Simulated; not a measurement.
# Formation energy and levels of the hydrogen interstitial H_i (bond centre, by O) in HfO2 (P2_1/c), part 2 of 2

Charge states of H_i (bond centre, by O) in HfO2 (P2_1/c), set against the band edges. Model: a cell of 96 host atoms with 1 H put in.

Place-levels on r2SCAN runs: charge-transition levels and formation energies with image-charge correction and potential alignment at the atomic sites; PAW set soft_1.

So far. Step 3 (place-levels, r2SCAN): Under r2SCAN the gap is 4.60 eV, (+1/0) 4.60, (0/−1) 4.74 (outside the gap) (with band filling) eV.

### 4. Effect of the sampling

The relaxations' own energies give the levels at their sampling, for comparison.

File levels.relax_mesh.yaml:

```yaml
host:
  run: host.relax.run
  levels_from: { run: edges.relax.run }
states: [qm1.relax.run, q0_M1.relax.run, qp1.relax.run, qm1_M2.relax.run]
chemical_potentials:
  H:
    energy: -15.945394
    dataset: "<sha256 of the dataset>"
```

Started as:

```console
$ dft place-levels levels.relax_mesh.yaml -- --threads 6 --pin off --max-ram 37683MiB
```

Numbers of over 12 decimals in the logs are rounded to 6 here.

What it wrote:

```text
(+1/0) 4.602 eV above the valence edge, in the conduction band
[...]
formation energy of charge +1: -1.842 eV with the Fermi level at the valence edge
formation energy of charge 0: +2.760 eV with the Fermi level at the valence edge
formation energy of charge -1: +7.424 eV with the Fermi level at the valence edge
  edges by r2scan of host.levels_from (edges.relax.run), its mesh sampled to repeats of 30.69 Å (the valence edge +0.096 eV and the conduction edge -0.182 eV from those of the host's own run), gap 4.596 eV; the host is sampled to repeats of 14.56 Å
[... the lines on each state left out ...]
```

Wall time 0.21 s (6 threads of AMD EPYC 7R13 (Zen 3), shared host).

Levels between neighbouring charges, in eV above the valence top:

```
                        gap (eV)  (+1/0)  (0/−1)
one point at (¼, ¼, ¼)      4.60    4.60    4.66
  a 2×2×2 shifted mesh      4.60    4.60    4.74
```

Going from one point at (¼, ¼, ¼) to a 2×2×2 shifted mesh moves the levels that carry no band-filling term by up to 0.00 eV and formation energies against the elements by up to 0.07 eV; band-filling terms, which differ between samplings, are in these energies.

### 5. Levels against the band edges, PBEsol

PBEsol on the same structure is run to see how far the result rests on the functional, though not on the errors that semilocal functionals share; the sampling changes too, to one point at (¼, ¼, ¼), so differences hold both changes.

File qm1.pbesol/input.yaml:

```yaml
crystal:
  checkpoint: "../qm1.relax.run"
  host: checkpoint
total_charge: -1
basis:
  ecutwfc: 420
  xc_grid: 2
hamiltonian:
  xc: pbesol
  pseudopotentials: { kind: paw, paw: { folder: soft_1 }, xc_functional: pbe }
kpoints:
  mp_grid: { grid: [1, 1, 1], shift: [0.25, 0.25, 0.25] }
scf:
  occupations: { method: fermi_dirac, width: 0.01 }
  max_iter: 100
output:
  forces: true
  eigenvalues: true
  charged_corrections:
    epsilon: [[5.04, 0.0, 0.14], [0.0, 5.07, 0.0], [0.14, 0.0, 4.75]]
    static_epsilon: [[20.65, 0.0, 1.35], [0.0, 18.84, 0.0], [1.35, 0.0, 15.26]]
    defect_position: [0.586124, 0.656826, 0.38854]
  eigenstates: { localisation: true }
  populations: true
  band_densities: [{ bands: [v1, v1] }, { bands: [c1, c1] }]
  write_density: true
  write_potential: true
  volumetric_format: npy
  elf: true
checkpoint:
  write: "../qm1.pbesol.run"
  compress: false
  write_wavefunctions: false
  write_every: 100000
```

Wall time 6.2 s (1 × NVIDIA H100 80GB HBM3 with 6 threads); peak memory 1.6 GiB.

File levels.pbesol.yaml:

```yaml
host:
  run: host.pbesol.run
states: [qm1.pbesol.run, q0_M1.pbesol.run, qp1.pbesol.run, qm1_M2.pbesol.run]
geometry_from:
  qm1.pbesol.run: qm1.relax.run
  q0_M1.pbesol.run: q0_M1.relax.run
  qp1.pbesol.run: qp1.relax.run
  qm1_M2.pbesol.run: qm1_M2.relax.run
  host.pbesol.run: host.relax.run
chemical_potentials:
  H:
    energy: -15.609228
    dataset: "<sha256 of the dataset>"
```

Started as:

```console
$ dft place-levels levels.pbesol.yaml -- --threads 6 --pin off --max-ram 37683MiB
```

What it wrote:

```text
(+1/0) 4.111 eV above the valence edge, in the conduction band; not on the lower envelope
[...]
(+1/-1) 4.047 eV above the valence edge (+4.138 eV without the band-filling correction), in the conduction band: charges between them are lowest nowhere
formation energy of charge +1: -1.768 eV with the Fermi level at the valence edge
formation energy of charge 0: +2.343 eV with the Fermi level at the valence edge
formation energy of charge -1: +6.325 eV with the Fermi level at the valence edge
  edges by pbesol, gap 3.982 eV; the host is sampled to repeats of 14.56 Å
[... the lines on each state left out ...]
```

The job ended after 0.28 s (6 threads).

Under PBEsol the gap is 3.98 eV, (+1/0) 4.11 (outside the gap), (0/−1) 3.98 (with band filling) eV.

### 6. The ladder

Levels between neighbouring charges, in eV above each run's own valence top:

```csv
,gap (eV),(+1/0),(0/−1),GPU time a state at this stage (restarts are quicker than cold starts)
"r2SCAN, 2×2×2 shifted mesh",4.60,4.60,4.74,31 s
"PBEsol on r2SCAN structures, (¼, ¼, ¼)",3.98,4.11,3.98,12 s
```

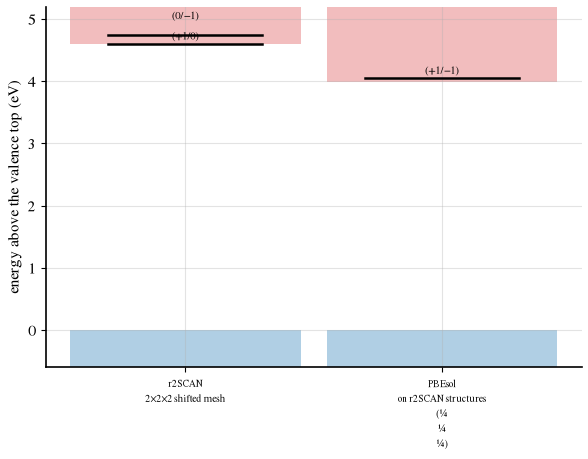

Levels between stable charges at each rung, each against its own band edges (shaded).

### 7. What came out

```yaml
gap_of_the_host: 4.60 eV (r2SCAN)
level_plus_1_over_0: 4.60 eV above the valence top, at the conduction bottom
level_0_minus_1: 4.74 eV above the valence top, past the conduction bottom (4.84 eV above the valence top without the band-filling term)
lowest_of_the_charges_placed_just_above_the_valence_top_0p02_ev: +1
lowest_of_the_charges_placed_just_below_the_conduction_bottom_0p02_ev: +1
lowest_formation_energy_at_mid_gap_of_the_charges_run_hf_rich: 0.46 eV
lowest_formation_energy_at_mid_gap_of_the_charges_run_o_rich: 0.46 eV
```

In words: Of the charges placed (−1, 0 and +1), +1 is the lowest from 0.02 eV above the valence top to 0.02 eV below the conduction bottom, a gap of 4.60 eV. (+1/0) lies 0.00 eV from a band edge, less than the doubt on such levels. Charges above +1 were not placed, so these runs say nothing of levels that involve them. States placed: +1 at 0 μB; 0 at 1 μB; −1 at 0 μB and 2 μB. Other spin states or structures, where not listed, weren't placed. The program finds carriers beyond a band edge of the host and adds a band-filling term at charge −1 (-0.10 eV); steps to such a charge show no bound level, and a defect level inside a band would be read the same way. At charge −1, 0 and +1 the atom put in ends up to 1.7 Å from its starting place, so the name tells the start alone and the levels can join different sites. H is taken at its element; compounds, which aren't counted here, bound the chemical potentials and would shift these formation energies. Going from one point at (¼, ¼, ¼) to a 2×2×2 shifted mesh moves the levels that carry no band-filling term by up to 0.00 eV and formation energies against the elements by up to 0.07 eV; band-filling terms, which differ between samplings, are in these energies. Limits: r2SCAN makes the gap too small and tends to spread out bound carriers; where a gas molecule sets a chemical potential or the host's formation energy, its binding is uncorrected; spin–orbit coupling, which can matter with heavy atoms, is left out; force components of up to 0.13 eV/Å remain in a run at the final settings.

[Logs are printed without paths, hosts, clocks, repeated set-up lines and the standing remarks that a program may print on its own settings, such as how far it seeks lower states.]

[Hosts, paths, dates, database ids (printed as entryN), source tags and the programs' standing remarks are cut or masked in the printed files.]

[Where a table of states has a column of steps, it counts the stored structures, which are thinned; the runs took as many ionic steps or more.]

[A defect's name tells the site on which it was built; relaxed atoms can leave that site.]

[For some hosts the program warned that the k-mesh of the response run may be too coarse for force constants and the static dielectric constant; such warnings are not shown here.]
